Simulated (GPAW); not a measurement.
# The B K edge of Sc₃InB

Sc₃InB (space group Pm3̄m, No. 221); a = 4.560 Å. Nearest to the absorbing atom are six Sc at 2.28 Å. The B K edge was computed with LDA in GPAW, from dipole transitions into the empty bands. One of the 20 atoms of the repeated cell carries a core hole, and the excited electron sits in the lowest empty state. Each line is drawn as a Gaussian of 0.9 eV full width that widens to 3.5 eV at 25 eV.

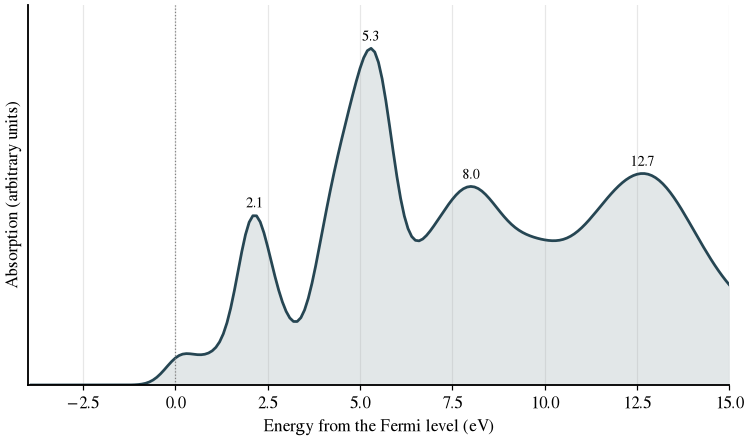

**At what energy does the curve first reach half of its greatest height?** At about 2.1 eV.

**At what energy does the absorption peak in the range shown?** 5.3 eV above the Fermi level.

**Which states does this edge probe?** A K edge shows transitions from the 1s level into empty p states on the absorbing atom.

The holes repeat every 7.9 Å, close enough that they may still act on each other.

What the underlying runs cost (GPAW, LDA, Sc3InB, cutoff 430 eV), all on 4 MPI ranks of Arm Neoverse V2, shared host:

| run | atoms | k-mesh | spectrum's k-mesh | empty bands | core hole | wall time |
| --- | --- | --- | --- | --- | --- | --- |
| SCF | 5 | 6×6×6 | – | – | – | 42 s |
| core-level spectrum | 20 | 3×3×3 | 4×4×4 | 288 | XCH | 22 min |
